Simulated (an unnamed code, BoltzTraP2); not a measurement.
**Carriers in SrO**

Aim: where do the bands of SrO have their extrema, how heavy are electrons and holes, and what Seebeck coefficient follows?

Program: the unnamed code. Level of theory: DFT LDA, scalar-relativistic, plane waves, PAW. Results are calculated unless marked as measured.

### 1. Starting point

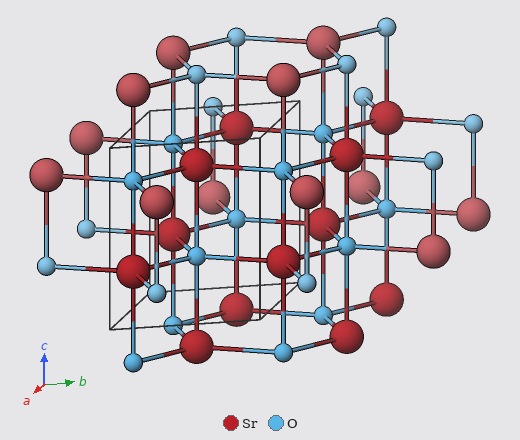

The cell as given, slightly off an axis (strontium red, oxygen blue). 2×2×1 cells are drawn. Some periodic images of atoms are drawn too.

### 2. A first look on a coarse mesh

A cheap first run: it tells metal from semiconductor and sets the mesh and the occupations of what follows.

File input.yaml:

```yaml
crystal:
  lattice:
    - [4.275466, 0.0, 0.0]
    - [-2.137733, 3.702662, 0.0]
    - [0.0, 0.0, 5.155595]
  atoms:
    - { symbol: Sr, position: [0.333333, 0.666667, 0.938128] }
    - { symbol: Sr, position: [0.666667, 0.333333, 0.438128] }
    - { symbol: O, position: [0.333333, 0.666667, 0.436872] }
    - { symbol: O, position: [0.666667, 0.333333, 0.936872] }
kpoints:
  mp_grid: { grid: [6, 6, 4] }
hamiltonian:
  xc: lda
scf:
  occupations: { method: gaussian, width: 0.1 }
output:
  forces: true
  stress: true
  eigenvalues: true
```

Started as:

```console
$ dft run input.yaml --threads 2 --pin off --max-ram 5120MiB --backend cpu --events-out ev --progress --plain --runs-dir out
```

Numbers of over 12 decimals in the logs are rounded to 6 here.

The log of the run:

```text
Warning: the atoms were moved onto the symmetric positions of the space group found under crystal.symmetry.tolerance 1.0e-5 (fractional; no operation is sought that the atoms, as they stand in a round, miss by more than twice it, and no atom is moved by as much as it), and the run uses the moved positions. Before a round's move an operation carried an atom to 4.28e-6 Å from where it should land, the largest such dist [...]
Engine: dft, x86_64-unknown-linux-gnu
Pseudopotentials: kind: paw
Pseudopotential: Sr, paw, valence charge 10, recommended cutoff 420 eV (normal), Sr.paw
Pseudopotential: O, paw, valence charge 6, recommended cutoff 420 eV (normal), O.paw
Functional definition: SPW92
  exchange = slater_x
  correlation = pw_c
Crystal: 4 atoms, lattice volume = 81.616 Å³
Basis set: ecut = 420 eV, 1607 PW (Γ)
Bands: 20, of which v1, the nominal top of the filled ones, is band 16 counted from 1 (15 counted from 0)
Symmetry: 12 space group operations
Space group: P63mc (ITA 186), of the structure as read, at distance tolerance 4.3e-5 Å
k-points: 21 of 144 (time reversal used)
Non-local potential: Sr, projectors of the file, l = 0: 3, l = 1: 2, l = 2: 2
Non-local potential: O, projectors of the file, l = 0: 2, l = 1: 2, l = 2: 1
PAW form: soft (Blöchl's): semilocal exchange-correlation on the pseudo side does not see the compensation charge
PAW frozen core: Sr, regenerated for the run's functional, and the local potential with it (the file was generated under x = pbe(κ = 0.804, μ = 0.219515), c = pbe(β = 0.066725))
PAW frozen core: O, regenerated for the run's functional, and the local potential with it (the file was generated under x = pbe(κ = 0.804, μ = 0.219515), c = pbe(β = 0.066725))
PAW one-centre angular grid: Sr, 110 points (default); XC on 64 Gauss nodes
PAW one-centre angular grid: O, 110 points (default); XC on 64 Gauss nodes
Initial density: superposition of atomic densities (neutral atoms: chi_scale 0, normalization atom), corrected by the library's trained network
Initial wavefunctions: pseudopotential atomic-orbital guess
Functional: x = slater, c = lda
SCF iter   1: F=—  HF=-8005.247536 eV  |F-HF|=—  |Δ(HF+E_count)|=         —  Δρ=1.41e-2  dr2=1.66e-1  ethr=1.77e-3  ⟨swp⟩=8.9  Hψ=2668  notcnv=0
preconditioner: auto → Resta (q_TF=auto, 2.334 Å⁻¹)  ε∞=3.4  [insulator: Δε(μ)=2.210 eV  Ē_g=14.113 eV  σ=0.100 eV  W_gap=1.00  n_scr=20 (ndim 8)  ℏωp=21.7 eV  f_vac=0.112  D(μ)=0.00/eV (n_scr^D=0)  ε∞_Penn≈3.4]
SCF iter   2: F=—  HF=-8005.218230 eV  |F-HF|=—  |Δ(HF+E_count)|=   2.93e-2  Δρ=7.83e-3  dr2=3.11e-2  ethr=5.18e-4  ⟨swp⟩=2.0  Hψ=810  notcnv=0
SCF iter   3: F=—  HF=-8005.211200 eV  |F-HF|=—  |Δ(HF+E_count)|=   7.03e-3  Δρ=1.83e-3  dr2=1.41e-3  ethr=9.73e-5  ⟨swp⟩=2.0  Hψ=570  notcnv=0
SCF iter   4: F=—  HF=-8005.210802 eV  |F-HF|=—  |Δ(HF+E_count)|=   3.98e-4  Δρ=2.27e-4  dr2=3.09e-5  ethr=4.40e-6  ⟨swp⟩=2.0  Hψ=654  notcnv=0
SCF iter   5: F=—  HF=-8005.210801 eV  |F-HF|=—  |Δ(HF+E_count)|=   8.59e-7  Δρ=4.67e-5  dr2=2.12e-6  ethr=9.67e-8  ⟨swp⟩=2.2  Hψ=761  notcnv=0
SCF iter   6: F=-8005.210802 eV  HF=-8005.210802 eV  |F-HF|=3.78e-8  |Δ(HF+E_count)|=   5.29e-7  Δρ=8.00e-6  dr2=7.00e-8  ethr=3.13e-10  ⟨swp⟩=5.4  Hψ=2380  notcnv=0
SCF 1 converged in 6 iterations: F = -8005.210802 eV  dr2 = 7.00e-8
  greatest PAW one-centre occupation: 0.987 electrons in one spin orbital (limit 2), on the Sr atom at site 1 (counted from 0), in its partial waves of l = 0
SCF converged after 6 iterations
Free energy (F): -8005.210802 eV
Harris-Foulkes:  -8005.210802 eV  (|F-HF|=3.78e-8)
Internal energy: -8005.210802 eV  (E = F + TS)
E sigma→0 (E₀):  -8005.210802 eV
Fermi energy:    6.789623 eV
--- Per-component energies (eV) ---
  E_band       = -188.603500
  E_kinetic    = 841.283441
  E_local      = -2104.125441  (includes V_loc(G=0)·N_el)
  E_nonlocal   = 512.077202
  E_hartree    = 617.378280
  E_xc         = -490.639150
  E_vxc        = -513.313970  (∫ρ·V_xc dr)
  E_paw        = -5487.556550  (= ΣΔE_a)
  E_vpaw       = -159.287632  (= ΣTr[D̂ρ^β])
  E_aug_tail   = 0.004887  (compensation charges beyond the density's cutoff)
  E_ewald      = -1894.415585
  E_core_change = 0.782114  (= ΣΔE_core)
  E_smearing   = -0.000000  (= −TS)
  E_closure    = 0.000000  (closes the sum)
  Σ components = -8005.210802   (vs F -8005.210802, Δ=0.00e0)
--- Forces (eV/Å), atoms counted from 1 ---
  atom   1  Sr    -0.00000000    -0.00000000    -0.01041275
  atom   2  Sr     0.00000000     0.00000000    -0.01041275
  atom   3  O      0.00000000    -0.00000000     0.01043002
  atom   4  O     -0.00000000     0.00000000     0.01043002
  max |Σ_I F_I| component: 3.45e-5 eV/Å
--- Stress (GPa, compression-positive) ---
       -4.320400      -0.000000      -0.000000
        0.000000      -4.320400       0.000000
       -0.000000       0.000000      -4.860476
  P = ⅓ Tr σ = -4.5004 GPa (-45.004 kbar)
--- Band table (eV; the first three rows and the last of 21) ---
  k-point 0: bands = [... 12 lower, 4.6917, 4.6917, 5.2477, 5.5614, 8.0178, 11.6064, 11.6064, 12.5964]
  k-point 1: bands = [... 12 lower, 4.6081, 4.6081, 4.7815, 4.8331, 8.5991, 11.2823, 12.2107, 12.2107]
  k-point 2: bands = [... 12 lower, 4.4843, 4.4843, 4.4843, 4.4843, 9.7343, 9.7343, 13.3617, 13.3617]
  k-point 20: bands = [... 12 lower, 4.7241, 4.7241, 5.1741, 5.1741, 9.8005, 9.8005, 13.0771, 13.0771]
```

Run time: 0.87 s. Hardware: 2 threads of Intel Xeon 6975P-C (Granite Rapids), shared host; peak memory 0.39 GiB; 1.6 s of CPU time.

A gap read on the k-mesh alone can miss the band edges.

Numbers from this step:

```yaml
free_energy: -8005.2108 eV
pressure: -4.500 GPa
energy_per_atom: -2001.3027 eV
volume_per_atom: 20.40 Å³
vbm_k: 0, 0, 0
cbm_k: 0, 0, 0
gap_on_the_ground_state_mesh: 2.456 eV
direct_gap_on_the_ground_state_mesh: 2.456 eV
```

The cell starts stretched (-4.5 GPa), and the mesh shows a gap of 2.46 eV.

### 3. Relaxation

Band edges move by tens of meV for each per cent of volume, so cell and ions are relaxed before anything is read from the bands.

input.yaml, the sections that differ from step 2:

```yaml
kpoints:
  mp_grid: { grid: [9, 9, 6] }
scf:
  occupations: { method: gaussian, width: 0.02 }
relax:
  adjacent_minimum: "off"
  f_tol: 0.005
  max_steps: 80
  cell: { stress_tol: 0.05 }
# crystal, hamiltonian, output: as in step 2
```

The log of the run:

```text
[...]
Crystal: 4 atoms, lattice volume = 81.616 Å³
Basis set: ecut = 420 eV, 1607 PW (Γ)
Bands: 20, of which v1, the nominal top of the filled ones, is band 16 counted from 1 (15 counted from 0)
Symmetry: 12 space group operations
[...]
k-points: 48 of 486 (time reversal used)
[...]
SCF iter   1: F=—  HF=-8005.247498 eV  |F-HF|=—  |Δ(HF+E_count)|=         —  Δρ=1.41e-2  dr2=1.65e-1  ethr=1.77e-3  ⟨swp⟩=9.1  Hψ=6232  notcnv=0
[...]
SCF iter   6: F=-8005.211395 eV  HF=-8005.211395 eV  |F-HF|=3.18e-8  |Δ(HF+E_count)|=   4.43e-7  Δρ=8.46e-6  dr2=8.40e-8  ethr=3.13e-10  ⟨swp⟩=5.1  Hψ=5293  notcnv=0
SCF 1 converged in 6 iterations: F = -8005.211395 eV  dr2 = 8.40e-8
[...]
relax step   1: F+E_penalty+E_count = -8005.21139531 eV  Δ(F+E_penalty+E_count) = +0.000e0 eV  max|allowed force component| = 1.043e-2 eV/Å  Δτ_max = 0.0000 Å  P = -4.503 GPa  Ω = 81.616 Å³  (6 SCF iters, dr2 threshold 1.00e-7 eV, accepted)
Crystal: 4 atoms, lattice volume = 72.842 Å³
Basis set: ecut = 420 eV, 1397 PW (Γ)
[...]
iter 1 solved again at ethr=1.17e-4 eV; its pass at ethr=3.10e-3 eV (dr2=3.76e-2 eV) is discarded
[...]
SCF iter   6: F=-8005.236676 eV  HF=-8005.236676 eV  |F-HF|=8.37e-8  |Δ(HF+E_count)|=   9.59e-7  Δρ=1.50e-5  dr2=1.52e-7  ethr=1.25e-9  ⟨swp⟩=7.3  Hψ=5242  notcnv=0
SCF 2 converged in 6 iterations: F = -8005.236676 eV  dr2 = 1.52e-7
[...]
relax step   2: F+E_penalty+E_count = -8005.23667592 eV  Δ(F+E_penalty+E_count) = -2.528e-2 eV  max|allowed force component| = 4.845e-3 eV/Å  Δτ_max = 0.0026 Å  P = +5.345 GPa  Ω = 72.842 Å³  energy of the carried Pulay correction = +2.414e-2 eV  (6 SCF iters, dr2 threshold 4.00e-7 eV, accepted)
Crystal: 4 atoms, lattice volume = 77.353 Å³
Basis set: ecut = 420 eV, 1475 PW (Γ)
[...]
SCF iter   6: F=-8005.291332 eV  HF=-8005.291332 eV  |F-HF|=9.04e-8  |Δ(HF+E_count)|=   4.86e-7  Δρ=1.34e-5  dr2=1.06e-7  ethr=1.25e-9  ⟨swp⟩=7.1  Hψ=5145  notcnv=0
SCF 3 converged in 6 iterations: F = -8005.291332 eV  dr2 = 1.06e-7
relax step   3: F+E_penalty+E_count = -8005.29133226 eV  Δ(F+E_penalty+E_count) = -5.466e-2 eV  max|allowed force component| = 7.508e-3 eV/Å  Δτ_max = 0.0009 Å  P = -0.451 GPa  Ω = 77.353 Å³  energy of the carried Pulay correction = +1.140e-2 eV  (6 SCF iters, dr2 threshold 4.00e-7 eV, accepted)
[...]
relax step   4: F+E_penalty+E_count = -8005.29309058 eV  Δ(F+E_penalty+E_count) = -1.758e-3 eV  max|allowed force component| = 9.411e-4 eV/Å  Δτ_max = 0.0014 Å  P = -0.002 GPa  Ω = 76.940 Å³  energy of the carried Pulay correction = +1.253e-2 eV  (4 SCF iters, dr2 threshold 4.00e-7 eV, accepted)
[...]
relax step   5: F+E_penalty+E_count = -8005.28365658 eV  Δ(F+E_penalty+E_count) = +9.434e-3 eV  max|allowed force component| = 9.914e-4 eV/Å  Δτ_max = 0.0000 Å  P = -0.212 GPa  Ω = 76.940 Å³  stress off target by 2.13e-1 GPa  SCF on the basis re-selected at this cell (its energy is not comparable with the rows above)  (7 SCF iters)
[...]
relax step   6: F+E_penalty+E_count = -8005.28428892 eV  Δ(F+E_penalty+E_count) = -6.323e-4 eV  max|allowed force component| = 2.356e-4 eV/Å  Δτ_max = 0.0003 Å  P = -0.005 GPa  Ω = 76.753 Å³  energy of the carried Pulay correction = +5.053e-4 eV  (4 SCF iters, dr2 threshold 1.13e-7 eV, accepted)
[...]
SCF iter   1: F=—  HF=-8005.283812 eV  |F-HF|=—  |Δ(HF+E_count)|=         —  Δρ=2.47e-5  dr2=1.34e-7  ethr=8.33e-7  ⟨swp⟩=3.3  Hψ=9044  notcnv=0
eigensolver tolerance schedule: the retry pair's looser diagonalisation over-reported the residual by 1990.36 of it (diagonalisation noise at 1.15 of the residual, at the tolerance the schedule requests for it); recorded, not acted on — ethr = c·dr2/N_el stays at c = 1.0e-1
[...]
SCF iter   2: F=—  HF=-8005.283812 eV  |F-HF|=—  |Δ(HF+E_count)|=   3.16e-7  Δρ=1.13e-5  dr2=7.22e-8  ethr=4.18e-10  ⟨swp⟩=3.5  Hψ=2357  notcnv=0
[...]
SCF iter   6: F=-8005.283812 eV  HF=-8005.283812 eV  |F-HF|=9.09e-13  |Δ(HF+E_count)|=  2.55e-11  Δρ=7.27e-8  dr2=2.87e-12  ethr=1.00e-12  ⟨swp⟩=5.0  Hψ=3709  notcnv=0
SCF 7 converged in 6 iterations: F = -8005.283812 eV  dr2 = 2.87e-12
relax step   7: F+E_penalty+E_count = -8005.28381201 eV  Δ(F+E_penalty+E_count) = +4.769e-4 eV  max|allowed force component| = 2.206e-4 eV/Å  Δτ_max = 0.0000 Å  P = -0.011 GPa  Ω = 76.753 Å³  stress off target by 1.18e-2 GPa  SCF on the basis re-selected at this cell (its energy is not comparable with the rows above)  (6 SCF iters)
[...]
SCF converged after 6 iterations
Free energy (F): -8005.283812 eV
[...]
Internal energy: -8005.283812 eV  (E = F + TS)
E sigma→0 (E₀):  -8005.283812 eV
Fermi energy:    7.459194 eV
[...]
--- Forces (eV/Å), atoms counted from 1 ---
  atom   1  Sr    -0.00000000    -0.00000000     0.00021908
  atom   2  Sr     0.00000000     0.00000000     0.00021908
  atom   3  O     -0.00000000    -0.00000000    -0.00022218
  atom   4  O      0.00000000     0.00000000    -0.00022218
  max |Σ_I F_I| component: 6.20e-6 eV/Å
--- Stress (GPa, compression-positive) ---
       -0.011841       0.000000      -0.000000
        0.000000      -0.011841       0.000000
       -0.000000       0.000000      -0.010065
  P = ⅓ Tr σ = -0.0112 GPa (-0.112 kbar)
--- Band table (eV; the first three rows and the last of 48) ---
  k-point 0: bands = [... 12 lower, 5.2253, 5.2253, 5.9462, 6.1408, 8.7776, 12.3192, 12.3192, 13.5213]
  k-point 1: bands = [... 12 lower, 5.1759, 5.1759, 5.6734, 5.7143, 9.0695, 12.6255, 12.6255, 12.7190]
  k-point 2: bands = [... 12 lower, 5.0485, 5.0645, 5.0645, 5.1270, 9.6890, 11.5419, 13.4066, 13.4066]
  k-point 47: bands = [... 12 lower, 5.2128, 5.2128, 5.8008, 5.8008, 10.4487, 10.4487, 13.8860, 13.8860]
--- Relaxed structure (5 steps of the walk, 5 accepted, 2 SCFs on fresh bases) ---
  F+E_penalty+E_count = -8005.28381201 eV   max|allowed force component| = 2.206e-4 eV/Å   (the final SCF, on the basis selected at the relaxed cell)
  cell:  # Å, volume = 76.7534 Å³
    - [4.189391, 0, -9.653143203193772e-18]
    - [-2.094695, 3.628119, 4.826571601596883e-18]
    - [-1.1640297915724514e-17, 0, 5.049697]
  atoms:
    - { symbol: Sr, position: [0.333333, 0.666667, 0.937491] }
    - { symbol: Sr, position: [0.666667, 0.333333, 0.437491] }
    - { symbol: O, position: [0.333333, 0.666667, 0.437509] }
    - { symbol: O, position: [0.666667, 0.333333, 0.937509] }
```

Run time: 14 s. Hardware: 2 threads; peak memory 0.45 GiB; 28 s of CPU time.

Relaxation path:

| step | energy less that of the first step (eV) | largest force component (eV/Å) | pressure (GPa) | volume (Å³) |
| --- | --- | --- | --- | --- |
| 1 | 0.0000 | 0.0104 | -4.50 | 81.62 |
| 2 | -0.0253 | 0.0048 | 5.35 | 72.84 |
| 3 | -0.0799 | 0.0075 | -0.45 | 77.35 |
| 4 | -0.0817 | 0.0009 | 0.00 | 76.94 |
| 5* | -0.0723 | 0.0010 | -0.21 | 76.94 |
| 6 | -0.0729 | 0.0002 | 0.00 | 76.75 |
| 7* | -0.0724 | 0.0002 | -0.01 | 76.75 |

Relaxation steps marked * repeat the geometry before them on a plane-wave basis chosen anew for their cell, so energy and pressure can jump there.

Forces are held to the 12 operations that the run works with; a distortion that breaks them can't arise in this run.

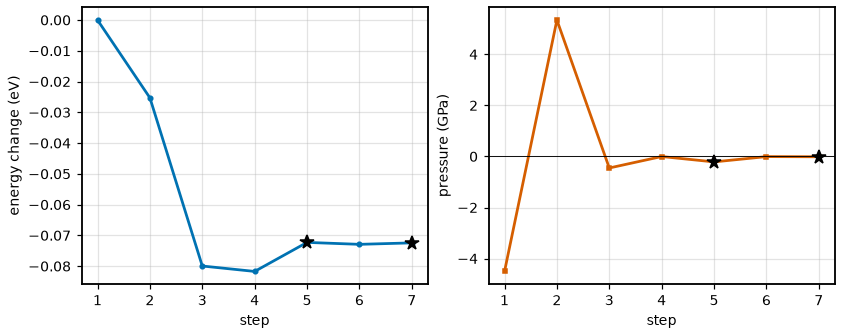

Energy and pressure along the relaxation. Stars mark steps on a basis chosen anew.

| cell as run | before | after | change |
| --- | --- | --- | --- |
| a (Å) | 4.275 | 4.189 | -2.0 % |
| b (Å) | 4.275 | 4.189 | -2.0 % |
| c (Å) | 5.156 | 5.050 | -2.1 % |
| volume (Å³/atom) | 20.40 | 19.19 | -6.0 % |

The relaxed structure:

```xyz
4
Lattice="4.1894 0.0000 0.0000 -2.0947 3.6281 0.0000 0.0000 0.0000 5.0497" Properties=species:S:1:pos:R:3 pbc="T T T"
Sr    0.0000    2.4187    4.7340
Sr    2.0947    1.2094    2.2092
O     0.0000    2.4187    2.2093
O     2.0947    1.2094    4.7341
```

This step gave:

| Quantity | Value |
| --- | --- |
| free energy | -8005.2838 eV |
| pressure | -0.01125 GPa |
| energy per atom | -2001.3210 eV |
| volume per atom | 19.19 Å³ |
| gap on the ground-state mesh | 2.637 eV |
| direct gap on the ground-state mesh | 2.637 eV |

The relaxation ends with a largest force component of 2.2e-4 eV/Å and a pressure of -0.01 GPa.

### 4. Tight relaxation

The runs that follow take small differences, which need a base closer to rest than an ordinary relaxation gives.

File input.yaml:

```yaml
crystal:
  lattice:
    - [4.1893905097, 0.0, 0.0]
    - [-2.0946952549, 3.6281186078, 0.0]
    - [0.0, 0.0, 5.0496965389]
  atoms:
    - { symbol: Sr, position: [0.3333333333, 0.6666666667, 0.9374911962] }
    - { symbol: Sr, position: [0.6666666667, 0.3333333333, 0.4374911962] }
    - { symbol: O, position: [0.3333333333, 0.6666666667, 0.4375088038] }
    - { symbol: O, position: [0.6666666667, 0.3333333333, 0.9375088038] }
kpoints:
  mp_grid: { grid: [9, 9, 6] }
hamiltonian:
  xc: lda
scf:
  occupations: { method: fixed }
output:
  forces: true
  stress: true
  eigenvalues: true
relax:
  adjacent_minimum: "off"
  f_tol: 0.001
  max_steps: 60
  cell: { stress_tol: 0.01 }
```

The log of the run:

```text
[...]
Crystal: 4 atoms, lattice volume = 76.753 Å³
Basis set: ecut = 420 eV, 1475 PW (Γ)
Bands: 20, of which v1, the nominal top of the filled ones, is band 16 counted from 1 (15 counted from 0)
Symmetry: 24 space group operations
[...]
k-points: 48 of 486
[...]
--- Relaxed structure (3 steps of the walk, 3 accepted, 1 SCFs on fresh bases) ---
[...]
cell:  # Å, volume = 76.7434 Å³
    - [4.189188, 2.8866151038653475e-11, 0]
    - [-2.094594, 3.627943, 0]
    - [0, 0, 5.049527]
  atoms:
    - { symbol: Sr, position: [0.333333, 0.666667, 0.937500] }
    - { symbol: Sr, position: [0.666667, 0.333333, 0.437500] }
    - { symbol: O, position: [0.333333, 0.666667, 0.437500] }
    - { symbol: O, position: [0.666667, 0.333333, 0.937500] }
[key lines of the parts left out:]
SCF converged after 6 iterations
Free energy (F): -8005.283765 eV
Fermi energy:    6.142043 eV
P = ⅓ Tr σ = -0.0006 GPa (-0.006 kbar)
```

The job ended after 4.4 s (2 threads; peak memory 0.42 GiB; 8.5 s of CPU time).

Little changed from the start: no atom moved by 0.005 Å and no cell edge by 0.1 %.

This step gave:

* pressure: -6.46e-4 GPa
* energy per atom: -2001.3209 eV

(Part 1 of 3 ends here.)

[Launcher and loader lines and one remark on files are left out of these logs.]

[Logs are printed without paths, hosts, clocks, repeated set-up lines and the standing remarks that a program may print on its own settings, such as how far it seeks lower states.]

[Hosts, paths, dates, database ids (printed as entryN), source tags and the programs' standing remarks are cut or masked in the printed files.]
